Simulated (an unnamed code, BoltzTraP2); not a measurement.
## CrAgS2: band edges, effective masses and transport

Aim: where do the bands of CrAgS2 have their extrema, how heavy are electrons and holes, and what Seebeck coefficient follows?

Main program and level: unnamed code; DFT PBEsol, scalar-relativistic, plane waves, PAW.

The database entry behind the starting cell differs from later determinations by our own check (c about 0.3 % short), so it need not match the best structure at ambient conditions.

## Step 1: The starting structure

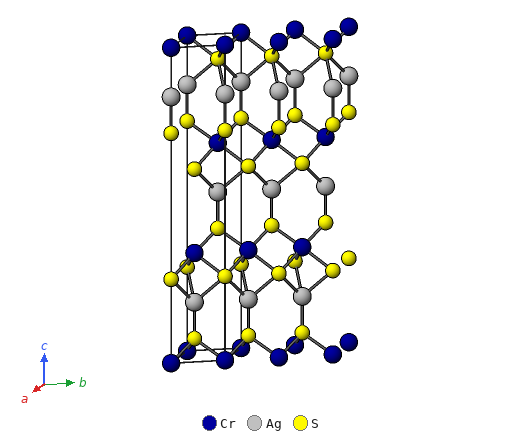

The starting structure, seen slightly off an axis (chromium blue, silver light grey, sulfur yellow). 1×3×1 cells are drawn. This picture shows the conventional cell, with its axes. Bonds to atoms that aren't drawn are left out. Some periodic images of atoms are drawn too.

## Step 2: A first look on a coarse mesh

A cheap first run: it tells metal from semiconductor and sets the mesh and the occupations of what follows.

Contents of input.yaml:

```yaml
crystal:
  lattice:
    - [1.7487, 1.009612, 6.827]
    - [-1.7487, 1.009612, 6.827]
    - [0.0, -2.019225, 6.827]
  atoms:
    - { symbol: Cr, position: [1.0, 0.0, 0.0], spin: 3.0 }
    - { symbol: Ag, position: [0.844, 0.844, 0.844] }
    - { symbol: S, position: [0.7287, 0.7287, 0.7287] }
    - { symbol: S, position: [0.2659, 0.2659, 0.2659] }
kpoints:
  mp_grid: { grid: [6, 6, 6] }
hamiltonian:
  xc: pbesol
scf:
  occupations: { method: gaussian, width: 0.05 }
output:
  forces: true
  stress: true
  eigenvalues: true
  populations: true
magnetization:
  spin_polarized: true
```

Launch:

```console
$ dft run input.yaml --threads 2 --pin off --max-ram 5120MiB --backend cpu --events-out ev --progress --plain --runs-dir out
```

Numbers of over 12 decimals in the logs are rounded to 6 here.

The log of the run:

```text
basis.fft_grid_basis auto: the FFT boxes are laid along the combinations [[1, 0, -1], [0, 1, -1], [0, 0, 1]] of the cell's own vectors, 3.497, 3.497 and 7.119 Å long. The dense box has 24×24×48 points. Along the cell's own vectors, as sized, it would have 48×48×48, 4.00 times as many. Of the 6 symmetry operations that the crystal satisfies within crystal.symmetry.tolerance (time reversal apart; of a slab, those that  [...]
Engine: dft, x86_64-unknown-linux-gnu
Pseudopotentials: kind: paw
Pseudopotential: Cr, paw, valence charge 14, recommended cutoff 420 eV (normal), Cr.paw
Pseudopotential: Ag, paw, valence charge 19, recommended cutoff 420 eV (normal), Ag.paw
Pseudopotential: S, paw, valence charge 6, recommended cutoff 420 eV (normal), S.paw
Functional definition: PBEsol
  exchange = pbesol_x
  correlation = pbesol_c
Crystal: 4 atoms, lattice volume = 72.319 Å³
Basis set: ecut = 420 eV, 1415 PW (Γ), FFT grids on a1−a3, a2−a3, a3, exchange–correlation on 48×48×96 points (8 copies of the dense FFT grid, shifted against one another)
Bands: 29, of which v1, the nominal top of the filled ones, is band 23 counted from 1 (22 counted from 0)
Symmetry: 6 space group operations
Space group: R3m (ITA 160), of the structure as read, at distance tolerance 4.2e-5 Å
Magnetic group: BNS 160.65 (UNI 1295), of the structure as read, at distance tolerance 4.2e-5 Å
k-points: 32 of 216 (time reversal used)
Non-local potential: Cr, projectors of the file, l = 0: 3, l = 1: 2, l = 2: 3, l = 3: 1
Non-local potential: Ag, projectors of the file, l = 0: 3, l = 1: 2, l = 2: 2, l = 3: 1
Non-local potential: S, projectors of the file, l = 0: 2, l = 1: 2, l = 2: 2
PAW form: soft (Blöchl's): semilocal exchange-correlation on the pseudo side does not see the compensation charge
PAW frozen core: Cr, regenerated for the run's functional, and the local potential with it (the file was generated under x = pbe(κ = 0.804, μ = 0.219515), c = pbe(β = 0.066725))
PAW frozen core: Ag, regenerated for the run's functional, and the local potential with it (the file was generated under x = pbe(κ = 0.804, μ = 0.219515), c = pbe(β = 0.066725))
PAW frozen core: S, regenerated for the run's functional, and the local potential with it (the file was generated under x = pbe(κ = 0.804, μ = 0.219515), c = pbe(β = 0.066725))
PAW one-centre angular grid: Cr, 590 points (default); XC on 64 Gauss nodes
PAW one-centre angular grid: Ag, 590 points (default); XC on 64 Gauss nodes
PAW one-centre angular grid: S, 110 points (default); XC on 64 Gauss nodes
Initial density: superposition of atomic densities (chi_scale 0.1, normalization cell, long waves kept (reshape's long-wave potential 0.20 eV rms))
Starting moments: Σ|m| = 3 μB on 1 of 4 sites
Initial wavefunctions: pseudopotential atomic-orbital guess
Functional: x = pbesol(κ = 0.804, μ = 0.123457), c = pbesol(β = 0.046)
SCF iter   1: F=—  HF=-12644.733478 eV  |F-HF|=—  |Δ(HF+E_count)|=         —  Δρ=4.03e-2 (↑4.03e-2 ↓3.54e-2)  dr2=1.02e1  dr2_m=2.30e-1  M=2.997 μB ∫|m|=3.177 μB  β_m=0.30  ethr=3.10e-3  ⟨swp⟩=5.3  Hψ=7350  notcnv=0
Mixer restart at iter 1: flushing history
preconditioner: auto → Resta (q_TF=auto, 2.521 Å⁻¹)  ε∞=10.6  [insulator: Δε(μ)=0.110 eV  Ē_g=7.608 eV  σ=0.050 eV  W_gap=0.88  n_scr=22 (ndim 8)  ℏωp=23.5 eV  f_vac=0.000  D(μ)=0.19/eV (n_scr^D=0)  ε∞_Penn≈10.6]
spin=Collinear: Resta preconditioning applied to the charge; magnetization (m = ρ↑ − ρ↓) channel mixes plain (no charge-response kernel on spin).
SCF iter   2: F=—  HF=-12643.621870 eV  |F-HF|=—  |Δ(HF+E_count)|=    1.11e0  Δρ=2.06e-2 (↑2.06e-2 ↓2.00e-2)  dr2=2.60e0  dr2_m=1.19e-1  M=3.000 μB ∫|m|=3.193 μB  β_m=0.41  ethr=3.10e-3  ⟨swp⟩=2.3  Hψ=3144  notcnv=0  defer=95
SCF iter   3: F=—  HF=-12643.154921 eV  |F-HF|=—  |Δ(HF+E_count)|=   4.67e-1  Δρ=1.07e-2 (↑1.07e-2 ↓1.02e-2)  dr2=5.83e-1  dr2_m=3.69e-2  M=3.000 μB ∫|m|=3.233 μB  β_m=0.52  ethr=3.10e-3  ⟨swp⟩=2.1  Hψ=2722  notcnv=0  defer=92
SCF iter   4: F=—  HF=-12643.048027 eV  |F-HF|=—  |Δ(HF+E_count)|=   1.07e-1  Δρ=2.67e-3 (↑2.52e-3 ↓2.67e-3)  dr2=2.54e-2  dr2_m=8.78e-5  M=3.000 μB ∫|m|=3.257 μB  β_m=0.57  ethr=1.30e-3  ⟨swp⟩=2.4  Hψ=2696  notcnv=0  defer=92
SCF iter   5: F=—  HF=-12643.048371 eV  |F-HF|=—  |Δ(HF+E_count)|=         —  Δρ=1.50e-3 (↑1.25e-3 ↓1.50e-3)  dr2=7.19e-3  dr2_m=1.51e-4  M=3.000 μB ∫|m|=3.264 μB  β_m=0.57  ethr=5.64e-5  ⟨swp⟩=2.1  Hψ=2802  notcnv=0  defer=89
Mixer restart at iter 5: flushing history
SCF iter   6: F=—  HF=-12643.049052 eV  |F-HF|=—  |Δ(HF+E_count)|=   6.81e-4  Δρ=7.89e-4 (↑7.89e-4 ↓7.49e-4)  dr2=1.89e-3  dr2_m=8.30e-5  M=3.000 μB ∫|m|=3.266 μB  β_m=0.79  ethr=1.60e-5  ⟨swp⟩=1.6  Hψ=2014  notcnv=0  defer=90
SCF iter   7: F=—  HF=-12643.049836 eV  |F-HF|=—  |Δ(HF+E_count)|=   7.84e-4  Δρ=2.87e-4 (↑2.87e-4 ↓2.70e-4)  dr2=3.15e-4  dr2_m=2.93e-6  M=3.000 μB ∫|m|=3.266 μB  β_m=0.79  ethr=4.20e-6  ⟨swp⟩=2.9  Hψ=3140  notcnv=0  defer=90
SCF iter   8: F=—  HF=-12643.049887 eV  |F-HF|=—  |Δ(HF+E_count)|=   5.10e-5  Δρ=2.11e-4 (↑2.11e-4 ↓1.63e-4)  dr2=1.84e-4  dr2_m=7.32e-7  M=3.000 μB ∫|m|=3.267 μB  β_m=0.88  ethr=7.00e-7  ⟨swp⟩=2.2  Hψ=2795  notcnv=0  defer=90
SCF iter   9: F=—  HF=-12643.049897 eV  |F-HF|=—  |Δ(HF+E_count)|=   1.09e-5  Δρ=1.98e-4 (↑1.98e-4 ↓1.00e-4)  dr2=5.38e-5  dr2_m=2.61e-6  M=3.000 μB ∫|m|=3.265 μB  β_m=0.69  ethr=4.09e-7  ⟨swp⟩=2.6  Hψ=2971  notcnv=0  defer=90
SCF iter  10: F=—  HF=-12643.049871 eV  |F-HF|=—  |Δ(HF+E_count)|=   2.69e-5  Δρ=9.15e-5 (↑9.15e-5 ↓4.96e-5)  dr2=1.71e-5  dr2_m=3.44e-7  M=3.000 μB ∫|m|=3.266 μB  β_m=0.85  ethr=1.20e-7  ⟨swp⟩=2.4  Hψ=3079  notcnv=0  defer=90
SCF iter  11: F=—  HF=-12643.049870 eV  |F-HF|=—  |Δ(HF+E_count)|=   4.75e-7  Δρ=2.56e-5 (↑2.56e-5 ↓1.55e-5)  dr2=1.44e-6  dr2_m=2.13e-8  M=3.000 μB ∫|m|=3.266 μB  β_m=0.92  ethr=3.79e-8  ⟨swp⟩=1.5  Hψ=2001  notcnv=0  defer=90
SCF iter  12: F=—  HF=-12643.049870 eV  |F-HF|=—  |Δ(HF+E_count)|=   1.24e-8  Δρ=1.56e-6 (↑1.54e-6 ↓1.56e-6)  dr2=1.19e-8  dr2_m=7.90e-11  M=3.000 μB ∫|m|=3.266 μB  β_m=0.96  ethr=3.20e-9  ⟨swp⟩=2.7  Hψ=3085  notcnv=0  defer=90
SCF iter  13: F=-12643.049870 eV  HF=-12643.049870 eV  |F-HF|=5.46e-11  |Δ(HF+E_count)|=   4.39e-9  Δρ=4.63e-7 (↑4.63e-7 ↓4.57e-7)  dr2=7.93e-10  dr2_m=5.92e-12  M=3.000 μB ∫|m|=3.266 μB  ethr=2.64e-11  ⟨swp⟩=8.6  Hψ=7115  notcnv=0
SCF 1 converged in 13 iterations: F = -12643.049870 eV  dr2 = 7.93e-10
  greatest PAW one-centre occupation: 1.001 electrons in one spin orbital (limit 2), on the Ag atom at site 1 (counted from 0), in its partial waves of l = 0
SCF converged after 13 iterations
Magnetization: 3.0000 μB (24.0000 up, 21.0000 down)
Absolute magnetization: 3.2688 μB (∫|ρ↑−ρ↓|, with the PAW one-centre terms)
Spin contamination: 0.0650 ħ² per cell (⟨S²⟩ above its minimum at these occupations)
Per-site moments (μB) at R_I (Å): [(2.660993, 0.984091), (0.00730351, 0.974102), (-0.060028, 0.974102), (-0.021295, 1.009126)]
Free energy (F): -12643.049870 eV
Harris-Foulkes:  -12643.049870 eV  (|F-HF|=5.46e-11)
Internal energy: -12643.049870 eV  (E = F + TS)
E sigma→0 (E₀):  -12643.049870 eV
Fermi energy:    10.480989 eV
--- Per-component energies (eV) ---
  E_band       = -582.410347
  E_kinetic    = 1082.085522
  E_local      = -5024.419654  (includes V_loc(G=0)·N_el)
  E_nonlocal   = 224.405408
  E_hartree    = 2191.840883
  E_xc         = -512.378517
  E_vxc        = -583.808789  (∫ρ·V_xc dr)
  E_paw        = -6173.552630  (= ΣΔE_a)
  E_vpaw       = -664.354553  (= ΣTr[D̂ρ^β])
  E_aug_tail   = 0.000663  (compensation charges beyond the density's cutoff)
  E_ewald      = -4431.638183
  E_core_change = 0.606637  (= ΣΔE_core)
  E_smearing   = -0.000000  (= −TS)
  E_closure    = 0.000000  (closes the sum)
  Σ components = -12643.049870   (vs F -12643.049870, Δ=0.00e0)
--- Forces (eV/Å), atoms counted from 1 ---
  atom   1  Cr     0.00000000     0.00000000    -0.08931212
  atom   2  Ag     0.00000000    -0.00000001     0.42237688
  atom   3  S      0.00000000     0.00000001    -0.57659292
  atom   4  S      0.00000000    -0.00000001     0.24352703
  max |Σ_I F_I| component: 1.14e-6 eV/Å
--- Stress (GPa, compression-positive) ---
       -3.318824      -0.000000       0.000000
       -0.000000      -3.318824       0.000000
        0.000000       0.000000      -4.491796
  P = ⅓ Tr σ = -3.7098 GPa (-37.098 kbar)
--- Band table (eV; the first three rows and the last of 64) ---
  k-point 0 ↑: bands = [... 19 lower, 8.8776, 8.8776, 9.0253, 9.9941, 9.9941, 12.1135, 12.3820, 12.3820, ... 2 higher]
  k-point 1 ↑: bands = [... 19 lower, 8.5203, 8.8897, 9.3673, 9.6472, 10.1641, 11.4057, 12.1577, 13.1071, ... 2 higher]
  k-point 2 ↑: bands = [... 19 lower, 8.3822, 8.6506, 9.0231, 9.7891, 9.8652, 11.2727, 12.0140, 14.1958, ... 2 higher]
  k-point 31 ↓: bands = [... 19 lower, 9.6143, 9.6143, 11.5037, 11.5037, 12.1378, 13.7423, 13.7423, 14.0393, ... 2 higher]
--- Löwdin populations: 4 sites ---
  site symbol       q [e]    m [muB]
     0     Cr     13.3441     3.0371
     1     Ag     18.4802     0.0311
     2      S      6.3863    -0.0949
     3      S      6.5329    -0.0194
  spilling = 0.005701 (of n_electrons = 45.000000)
```

Run time: 5.8 s. Hardware: 2 threads of Intel Xeon 6975P-C (Granite Rapids), shared host; peak memory 0.44 GiB.

Numbers from this step:

| Property | Result |
| --- | --- |
| free energy | -12643.0499 eV |
| magnetization | 3.000 μB |
| absolute magnetization | 3.269 μB |
| site moments | 2.661, 0.007304, -0.06003, -0.02129 μB |
| pressure | -3.710 GPa |
| energy per atom | -3160.7625 eV |
| volume per atom | 18.08 Å³ |
| gap by spin | 0.7554, 0.7882 eV |
| VBM k | 0, 0.1667, -0.1667 |
| CBM k | 0, -0.5, -0.5 |
| gap on the ground-state mesh | 0.6022 eV |
| direct gap on the ground-state mesh | 0.9574 eV |

Site moment by atom:

```csv
atom,site moment (μB)
Cr1,2.66
Ag2,0.01
S3,-0.06
S4,-0.02
```

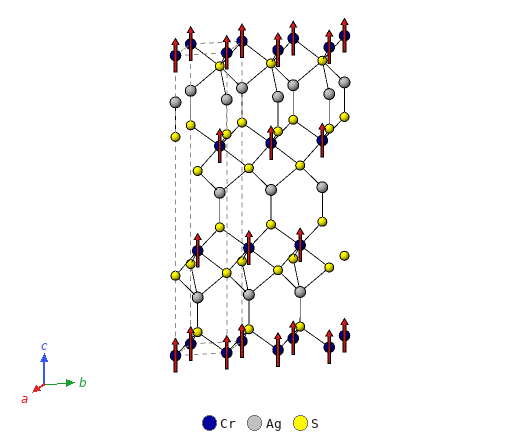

Site moment as arrows, the longest 2.66 μB. Up and down stand for the sign. Arrows give size and sign along the axis of quantisation, drawn up and down the page. Bonds to atoms that aren't drawn are left out. 1×3×1 conventional cells are drawn. Some periodic images of atoms are drawn too.

Force by atom:

```csv
atom,x (eV/Å),y (eV/Å),z (eV/Å),size
Cr1,0.000,0.000,-0.089,0.089
Ag2,0.000,0.000,0.422,0.422
S3,0.000,0.000,-0.577,0.577
S4,0.000,0.000,0.244,0.244
```

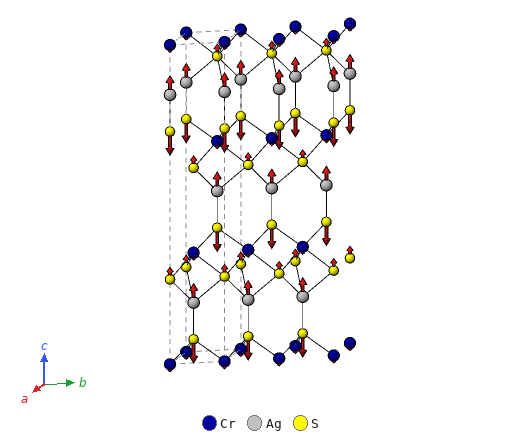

Force as arrows, the longest 0.577 eV/Å. Bonds to atoms that aren't drawn are left out. 1×3×1 conventional cells are drawn. Some periodic images of atoms are drawn too.

The cell starts stretched (-3.7 GPa), and the mesh shows a gap of 0.60 eV.

(Part 1 of 4 ends here.)

[Launcher and loader lines and one remark on files are left out of these logs.]

[Logs are printed without paths, hosts, clocks, repeated set-up lines and the standing remarks that a program may print on its own settings, such as how far it seeks lower states.]

[Hosts, paths, dates, database ids (printed as entryN), source tags and the programs' standing remarks are cut or masked in the printed files.]
